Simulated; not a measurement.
# V_Li-H2 in LiF (Fm-3m), charge +1, part 2 of 2

How does the lattice of LiF (Fm-3m) respond to V_Li-H2 at charge +1, and which states lie at the filling edge? The model is a cell of 54 host atoms with 1 Li taken out and 2 H put in.

Plane-wave PAW DFT, PBEsol; relaxation and single points of a defect supercell at fixed charge in a uniform background.

So far. Step 2 (Relaxing the atoms, PBEsol): Among the atoms that came to bonding distance: F50–H55 1.16 Å (from 2.25); F46–H54 1.16 Å (from 2.25).

## 3. Single point on the relaxed structure

Level of this step: plane-wave PAW DFT, PBEsol; single point of a charged defect supercell on the structure relaxed with PBEsol; PAW set soft_1.

The relaxed structure is kept and the sampling changed to a 2×2×2 shifted mesh. This run also reports how far each state near the gap is spread.

The sampling is now a 2×2×2 shifted mesh.

File qp1.point/input.yaml:

```yaml
crystal:
  checkpoint: "../qp1.relax.run"
  host: checkpoint
total_charge: 1
basis:
  ecutwfc: 420
  xc_grid: 2
hamiltonian:
  xc: pbesol
  pseudopotentials: { kind: paw, paw: { folder: soft_1 }, xc_functional: pbe }
kpoints:
  mp_grid: { grid: [2, 2, 2], shift: [0.5, 0.5, 0.5] }
scf:
  occupations: { method: fermi_dirac, width: 0.01 }
  max_iter: 100
output:
  forces: true
  eigenvalues: true
  charged_corrections:
    epsilon: 2.09
    static_epsilon: 9.46
    defect_position: [0.666667, 0.666667, 0.333333]
  eigenstates: { localisation: true }
  populations: true
  band_densities: [{ bands: [v1, v1] }, { bands: [c1, c1] }]
  write_density: true
  write_potential: true
  volumetric_format: npy
  elf: true
checkpoint:
  read: "../qp1.relax.run"
  write: "../qp1.point.run"
  compress: false
  write_wavefunctions: false
  write_every: 100000
```

The run is started by

```bash
> dft run input.yaml --threads 4 --pin off --max-ram 7536MiB --backend cpu --events-out ev --progress --plain --runs-dir out
```

Numbers of over 12 decimals in the logs are rounded to 6 here.

The program printed:

```text
[...]
crystal.checkpoint: the structure is that of <dir>, a `relax` run, at its step 8: its result, under pbesol at a charge of 1 e; 55 atoms read, 0 with a starting moment; crystal.structure_sha256 for this input is
[...]
Crystal: 55 atoms, lattice volume = 434.138 Å³
Basis set: ecut = 420 eV, 8441 PW (Γ), exchange–correlation on 120×120×120 points (8 copies of the dense FFT grid, shifted against one another)
Bands: 189, of which v1, the nominal top of the filled ones, is band 134 counted from 1 (133 counted from 0)
Symmetry: 1 space group operations
[...]
k-points: 4 of 8 (time reversal used)
[...]
SCF iter   6: F=-27006.446554 eV  HF=-27006.446554 eV  |F-HF|=6.77e-10  |Δ(HF+E_count)|=   1.70e-8  Δρ=1.90e-6  dr2=9.84e-9  ethr=3.73e-11  ⟨swp⟩=7.0  Hψ=3576  notcnv=0
SCF 1 converged in 6 iterations: F = -27006.446554 eV  dr2 = 9.84e-9
[...]
SCF converged after 6 iterations
Free energy (F): -27006.446554 eV
[...]
Internal energy: -27006.446554 eV  (E = F + TS)
E sigma→0 (E₀):  -27006.446554 eV
Fermi energy:    5.398101 eV
[...]
--- Forces (eV/Å), atoms counted from 1 ---
  atom   1  Li    -0.00155408    -0.00178958    -0.00303622
  atom   2  F      0.00091901    -0.00028380     0.00146671
  [... 12 atoms left out ...]
  atom  15  Li    -0.00176355    -0.00237560    -0.00226621
  [... 12 atoms left out ...]
  atom  28  F     -0.00812905    -0.01658210    -0.02299384
  [... 3 atoms left out ...]
  atom  32  F     -0.00887700    -0.02246991    -0.01648896
  [... 1 atom left out ...]
  atom  34  F     -0.00966114    -0.00624869    -0.00633401
  [... 4 atoms left out ...]
  atom  39  Li    -0.00168900    -0.00029143     0.00039871
  [... 4 atoms left out ...]
  atom  44  F      0.00997305     0.00643025     0.00629165
  [... 1 atom left out ...]
  atom  46  F      0.00947653     0.02148391     0.01656602
  [... 3 atoms left out ...]
  atom  50  F      0.00991598     0.01574618     0.02152287
  [... 3 atoms left out ...]
  atom  54  H      0.00030407    -0.00764625     0.00678161
  atom  55  H      0.00025897     0.00678062    -0.00659888
  max |Σ_I F_I| component: 1.63e-5 eV/Å
--- Charged-cell corrections in eV (Makov–Payne, q = +1.000 e, ε = 2.090 of the electrons, 9.460 with the ions) ---
[...]
E_corr1          = +1.314032  (monopole, q²α_M/2εL)
  F Makov-Payne    = n/a  (the rows are of the electrons' constant alone; dft place-levels tells what screens the charge)
[...]
--- Band table (eV) ---
[...]
[... further k-points left out ...]
--- Löwdin populations: 55 sites ---
  site symbol       q [e]
     0     Li      2.2129
     1      F      7.7163
  [... 12 atoms left out ...]
    14     Li      2.2139
  [... 12 atoms left out ...]
    27      F      7.5417
  [... 3 atoms left out ...]
    31      F      7.5417
  [... 1 atom left out ...]
    33      F      7.7251
  [... 4 atoms left out ...]
    38     Li      2.2181
  [... 4 atoms left out ...]
    43      F      7.7251
  [... 1 atom left out ...]
    45      F      7.5421
  [... 3 atoms left out ...]
    49      F      7.5421
  [... 3 atoms left out ...]
    53      H      0.5740
    54      H      0.5740
  spilling = 0.005769 (of n_electrons = 268.000000)
--- Band densities, each state counted as filled ---
  window                                       electrons  max residual (eV)  cut levels
  bands: [v1, v1]                               2.000000             2.6e-9           0
  bands: [c1, c1]                               2.000000             4.5e-4           0
```

It took 31 s on 4 threads of Arm Neoverse V1, shared host; peak memory 1.7 GiB; 1.8 min of CPU time.

Under PBEsol at a 2×2×2 shifted mesh the largest force component on this structure is 0.02 eV/Å.

From eigenstates.tsv, first k-point; energies on the run's zero. The participation number counts the atoms that a state is spread over, of 55; bands count from 0.

| spin | band | energy (eV) | occupation | participation | largest share on | share |
| --- | --- | --- | --- | --- | --- | --- |
| both | 128 | 0.842 | 2.00 | 15.0 | F34 | 0.12 |
| both | 129 | 0.865 | 2.00 | 14.0 | F8 | 0.08 |
| both | 130 | 0.900 | 2.00 | 11.1 | F34 | 0.19 |
| both | 131 | 0.941 | 2.00 | 12.7 | F34 | 0.14 |
| both | 132 | 0.950 | 2.00 | 13.5 | F44 | 0.17 |
| both | 133 | 0.971 | 2.00 | 23.1 | F44 | 0.06 |
| both | 134 | 9.797 | 0.00 | 40.1 | H54 | 0.06 |
| both | 135 | 11.058 | 0.00 | 48.2 | F50 | 0.03 |
| both | 136 | 11.111 | 0.00 | 33.2 | Li33 | 0.06 |
| both | 137 | 11.541 | 0.00 | 47.9 | F6 | 0.04 |
| both | 138 | 11.666 | 0.00 | 49.7 | F26 | 0.03 |

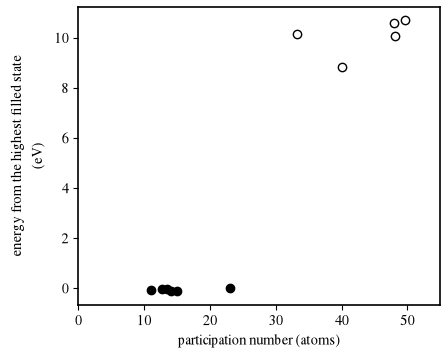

States next to the filling edge at the first k-point: energy against spread. Filled marks are occupied, open marks empty.

Under PBEsol at the first k-point of a 2×2×2 shifted mesh, the highest filled state is spread over 23 of 55 atoms, and the lowest empty one, 8.83 eV above it, is spread over 40 of 55 atoms.

Valence electrons by atom (Löwdin), nearest atoms first, with the excess over far atoms of the same element, which can also hold differences between inequivalent host sites (the log counts sites from 0):

| atom | distance from the centre (Å) | electrons | excess |
| --- | --- | --- | --- |
| H55 | 1.14 | 0.574 | - |
| H54 | 1.14 | 0.574 | - |
| F50 | 1.75 | 7.542 | -0.175 |
| F46 | 1.75 | 7.542 | -0.175 |
| F32 | 1.78 | 7.542 | -0.176 |
| F28 | 1.78 | 7.542 | -0.176 |
| F34 | 2.18 | 7.725 | 0.008 |
| F44 | 2.18 | 7.725 | 0.008 |

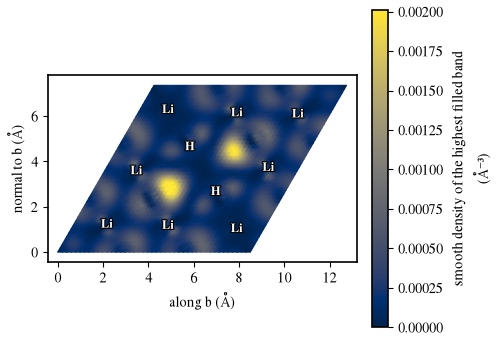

Smooth density of the highest filled band in the bc plane at fractional x = 0.667, through the centre, with atoms of Li and H within 0.45 Å of it.

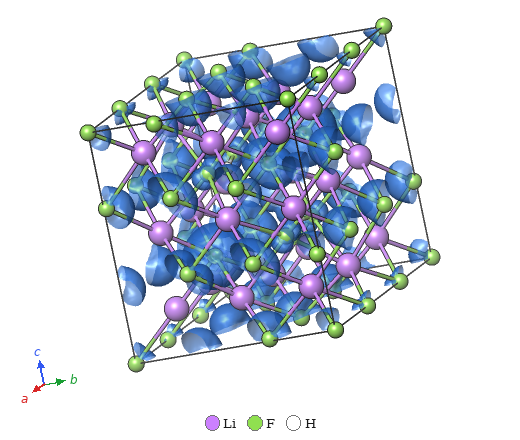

Surface of smooth density of the highest filled band = 0.017 Å⁻³, which holds about 70 % of the integral of its size. Bonds to atoms that aren't drawn are left out.

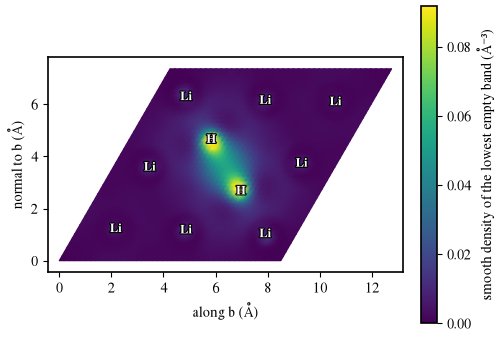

Smooth density of the lowest empty band in the bc plane at fractional x = 0.667, through the centre, with atoms of Li and H within 0.45 Å of it.

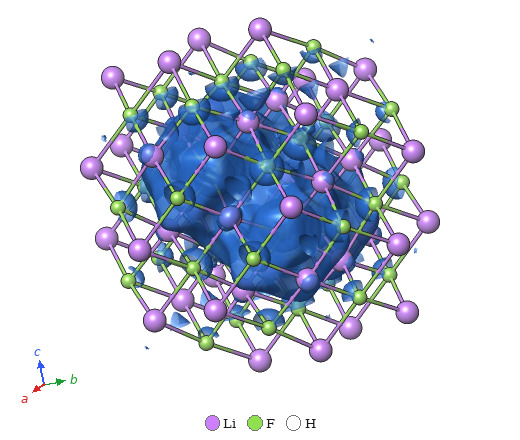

Surface of smooth density of the lowest empty band = 0.0051 Å⁻³, which holds about 70 % of the integral of its size. Atoms within 5.5 Å of the centre are drawn.

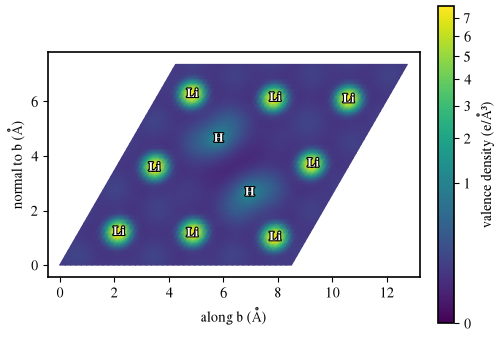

Valence density in the bc plane at fractional x = 0.667, through the centre, with atoms of Li and H within 0.45 Å of it. It is the smooth field of the valence electrons, not physical close to the nuclei. The colour scale is stretched toward low values.

From the caveats of place-levels on the PBEsol run of this state at a 2×2×2 shifted mesh, each cut to its opening words:

- charge +1: it parts from the run at its places by a charge that spreads by about 2 Å along one vector (1.2 Å or more is wide), by its potential at epsilon 2.09, taken for [...]
- charge +1: its alignment with the host at atomic sites is doubtful: the cell is too small to show whether the defect's potential has decayed: take a larger one

## 4. Outcome

| Quantity | Value |
| --- | --- |
| charge | +1 |
| total moment | none, the run has no spin polarisation |
| energy gained in the first finished relaxation of this state as set up | 3.24 eV, from the start as set up |
| largest displacement from the places given at the start | 0.81 Å |
| atoms nearest to the centre | H 1.14, H 1.14, F 1.75, F 1.75, F 1.78, F 1.78 Å |
| highest filled state at the first k-point | spread over 23 of 55 atoms |
| lowest empty state at the first k-point | 8.83 eV above it, spread over 40 of 55 atoms |

In words: At charge +1 the cell relaxes by 3.24 eV from its start (a figure that depends in part on that start) in its first finished relaxation; after the last one (PBEsol) atoms stand up to 0.81 Å from the places given at the start; at the first k-point the highest filled state is spread over 23 of 55 atoms and the lowest empty one lies 8.83 eV above it. place-levels (PBEsol) holds charge +1 at 0 μB (lowest) and 2 μB (5.85 eV over the lowest), and puts (+2/+1) at 0.00 eV (with band filling) and (+1/0) at 5.71 eV above the valence top, with a gap of 9.06 eV. The energy fell by 3.237 eV from the randomly displaced start; against the sites as typed, H54 ends farthest off, by 0.81 Å, once the mean shift is taken out. Against a neutral run at the same places, place-levels reads the difference in charge as wide (1.95 Å where it is widest against the cell, wide from 1.20 Å); the carrier so read can be that of either run. Keep in mind: the images are only 8.5 Å apart; PBEsol makes the gap too small and tends to spread out bound carriers.

[Logs are printed without paths, hosts, clocks, repeated set-up lines and the standing remarks that a program may print on its own settings, such as how far it seeks lower states.]

[Hosts, paths, dates, database ids (printed as entryN), source tags and the programs' standing remarks are cut or masked in the printed files.]

[A defect's name tells the site on which it was built; relaxed atoms can leave that site.]

[For some hosts the program warned that the k-mesh of the response run may be too coarse for force constants and the static dielectric constant; such warnings are not shown here.]
